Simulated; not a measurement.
CrAuS2. A set of calculations on one system.

Space group R3m; the calculation finds a residual pressure of about 2 GPa at this fixed cell; spin-polarised. Net moment 3.0 μB in the 4-atom cell of the calculation; other magnetic orders weren't tried.

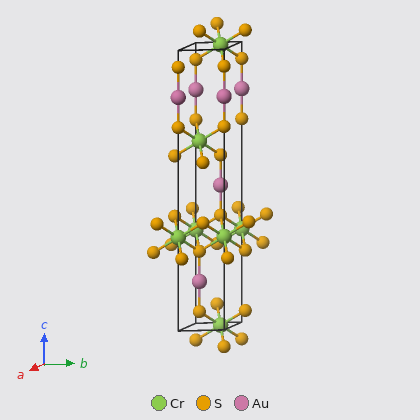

The conventional cell.

```
CELL_PARAMETERS angstrom
3.48230 0.00000 0.00000
-1.74115 3.01576 0.00000
0.00000 0.00000 21.46300
ATOMIC_POSITIONS crystal
Cr 0.66667 0.33333 0.66660
Cr 0.00000 0.00000 0.33327
Cr 0.33333 0.66667 0.99993
S 0.00000 0.00000 0.94030
S 0.66667 0.33333 0.27363
S 0.33333 0.66667 0.60697
S 0.00000 0.00000 0.72530
S 0.66667 0.33333 0.05863
S 0.33333 0.66667 0.39197
Au 0.00000 0.00000 0.83270
Au 0.66667 0.33333 0.16603
Au 0.33333 0.66667 0.49937
```

The calculation used an electronic-structure code, DFT PBE, scalar-relativistic, plane waves, PAW.

Core electrons are frozen (PAW), so the maps are meaningful between the atoms, not at the nuclei.

## 1. Bonding charge

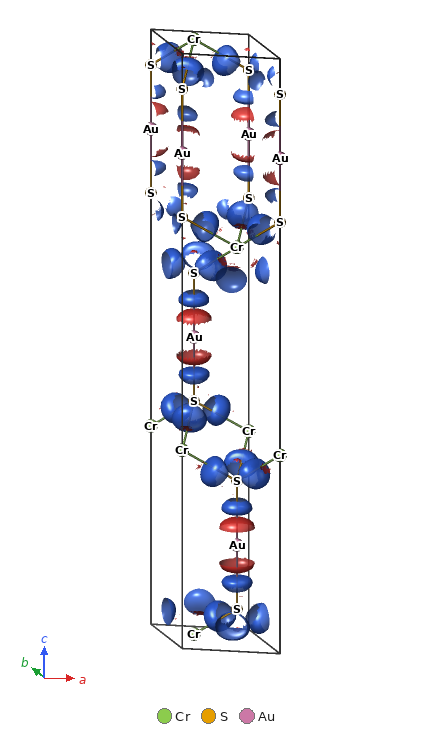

*Density of the crystal less the sum of free-atom densities: blue surfaces at +0.06 and red ones at −0.06 e/Å³, in the conventional cell seen slightly off an axis (the regions close to the nuclei are left out). Cores are masked to 0.9 Å (Cr), 0.7 Å (S) and 0.9 Å (Au).*

Q: Describe the bonding charge.

A: Au–S (2.31 Å): Δρ is +0.08 e/Å³ at the midpoint.
Cr–S (2.37 Å): Δρ is +0.11 e/Å³ at the midpoint.
Cr–Cr (3.48 Å): Δρ is +0.005 e/Å³ at the midpoint.
Over the whole cell, outside the masked cores, the largest gain lies at the edge of the masked core of S, and the largest loss lies at the edge of the masked core of Au.
The rearranged charge, half the integral of |Δρ|, is about 0.22 e an atom.
Bader charges: Cr +1.29, S −0.73 and Au +0.16 e.

## 2. Moving an atom

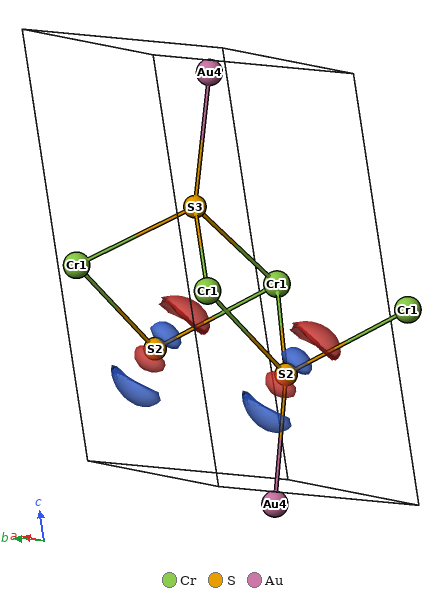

CrAuS2: one atom of the 4-atom cell (and its periodic copies) was moved a little. Density after less density before, blue at +0.15 and red at −0.15 e/Å³, seen at an oblique angle; cell a = 3.48 Å, b = 3.48 Å, c = 7.43 Å, α = 76.45°, β = 76.45°, γ = 60.00°. The lobes lie largely inside the PAW sphere, where the density is a smoothed one.

Q: Find the displaced atom and its direction.

A: S2 moved towards the blue lobe, down and to the left in the picture. In the run the shift was 0.10 Å roughly along [0 2 −1] in the axes of the cell drawn.

Q: How much does the computed force on the atom change?

A: The force on it changes by 1.57 eV/Å along the move, against it: a stiffness of about 16 eV/Å² for this sublattice shift.

## 3. Change of volume

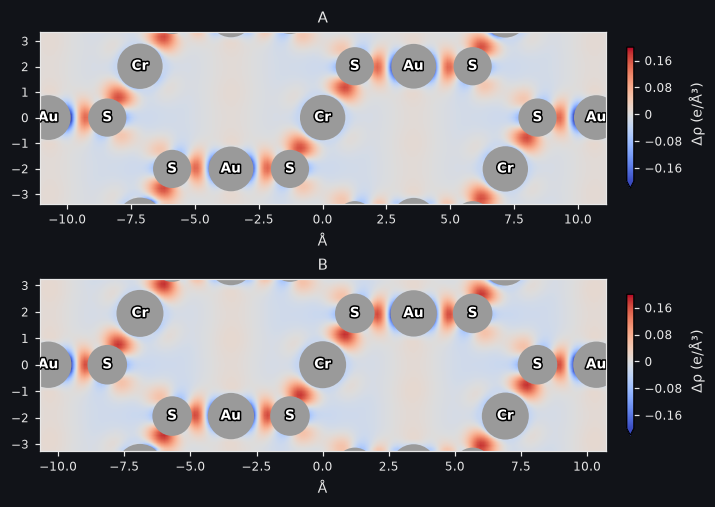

CrAuS2: deformation density on the (110) plane of the conventional cell at two volumes, with the same fractional coordinates and one colour scale. Grey discs cover the cores. Panel B has 90 % of the volume of panel A.

Q: What changes between the database cell and the scaled one?

A: From A to B, Au–S goes from 2.31 to 2.23 Å, and Δρ at its midpoint from +0.08 to +0.09 e/Å³.
From A to B, Cr–S goes from 2.37 to 2.29 Å, and Δρ at its midpoint from +0.11 to +0.12 e/Å³.
The pressure is 2 GPa in A and 16 GPa in B.
Bader charges in A: Cr +1.29, S −0.73 and Au +0.16 e; in B: Cr +1.26, S −0.70 and Au +0.14 e.
The rearranged charge is 0.22 e an atom in A and 0.22 e in B.
The net moment is 3.00 μB a cell in A and 2.99 μB in B.

## 4. Putting it together

Charge passes from Cr (Pauling electronegativity 1.66, the largest loss an atom) to S (2.58, the largest gain), the direction that the scale predicts; the Bader charges fall short of whole formal charges, as they usually do. The two pressures give a mean stiffness −ΔP/Δln V of about 131 GPa over this range, with the atoms held at their fractional positions.

Run times: 2.7 min (base cell), 4.9 min (moved atom) and 2.6 min (scaled cell), on 2 threads of Arm Neoverse N1, with other jobs on the host.
